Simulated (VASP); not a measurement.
# Where the states of CoGe lie

CoGe, cubic, space group P2₁3 (No. 198), with a = 4.576 Å. An r²SCAN calculation by VASP (a plane-wave cutoff of 450 eV and 10 × 10 × 10 k-points). The cell was relaxed with r²SCAN. Zero is the Fermi level.

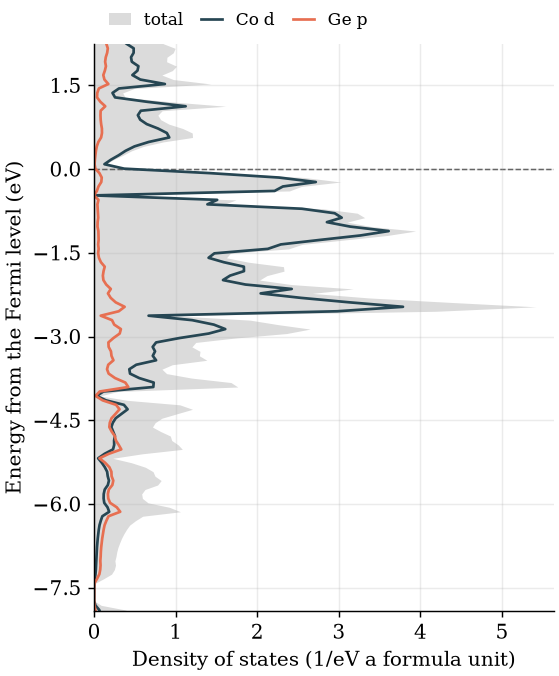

The density of states at the Fermi level is 0.50 per eV and formula unit; within 0.3 eV of it the states are mostly Co d (about 90 %). That is little: over the 2 eV below, the mean is 2.4, so the Fermi level sits in a dip. Free of electron–phonon enhancement, the electronic heat capacity that goes with it has γ = 1.2 mJ/(mol K²). From about −7.4 eV up to zero the filled states follow one another without a break and hold 11 electrons a formula unit; taken together they are mostly Co d (about 70 %). The run's other 12 electrons a formula unit lie deeper. Shares are parts of the total, and like the curves by orbital they count only what lies inside spheres round the atoms. The run leaves out spin–orbit coupling, which splits some of these states by up to a few tenths of an eV. The run says nothing on whether this crystal structure is the stable one.

Cost of the run (VASP, SCF and DOS, r2SCAN, spin-polarised, CoGe, 8 atoms, k-mesh 10×10×10, cutoff 450 eV): 11 min of wall time on 2 MPI ranks of Intel Xeon 6975P-C (Granite Rapids), shared host.
